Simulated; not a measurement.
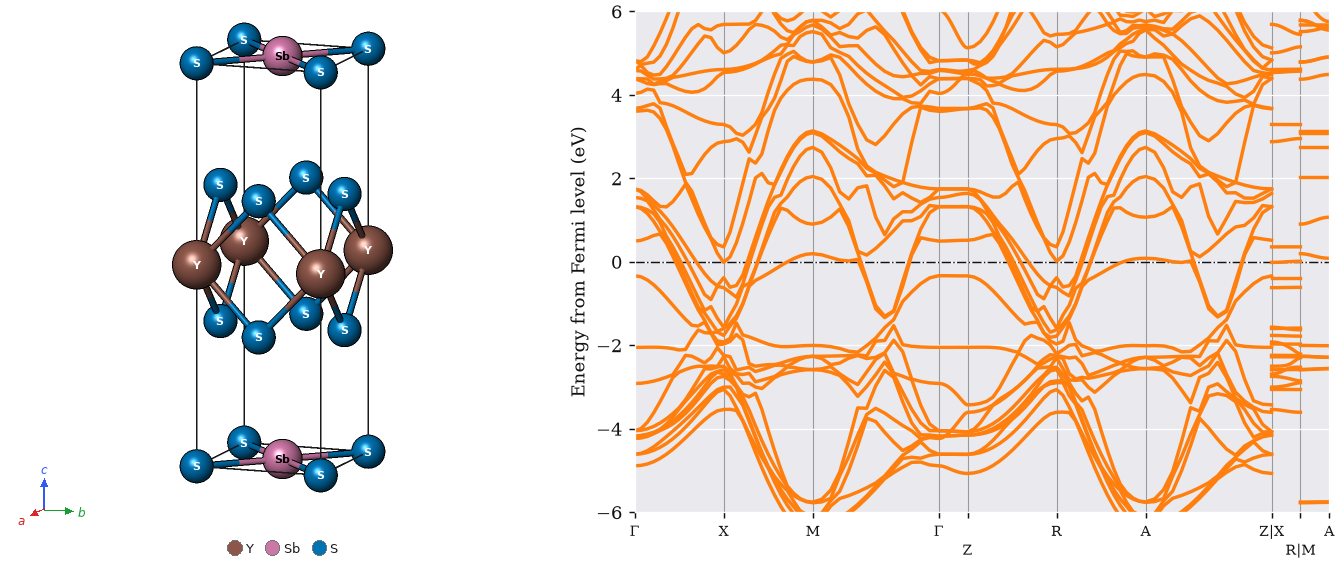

Band structure, beside the structure. Energies are counted from the Fermi level.

The material is YSbS5, space group P4/mmm (No. 123), 7 atoms in the cell; a = 3.84 Å, b = 3.84 Å, c = 11.85 Å, α = 90.00°, β = 90.00°, γ = 90.00°.

DFT PBE, scalar-relativistic, plane waves, PAW, no spin polarisation, 10×10×4 k mesh, 420 eV cutoff, Gaussian smearing of 0.1 eV.

> Metal, semiconductor or insulator?

A metal: bands cross the Fermi level along this path.

The structure is an invented one, so it need not be a known or stable phase.

The PBE single point behind this took 2.2 min of wall time on one thread of Intel Xeon Platinum 8259CL (Skylake/Cascade Lake). Shared host; development build.
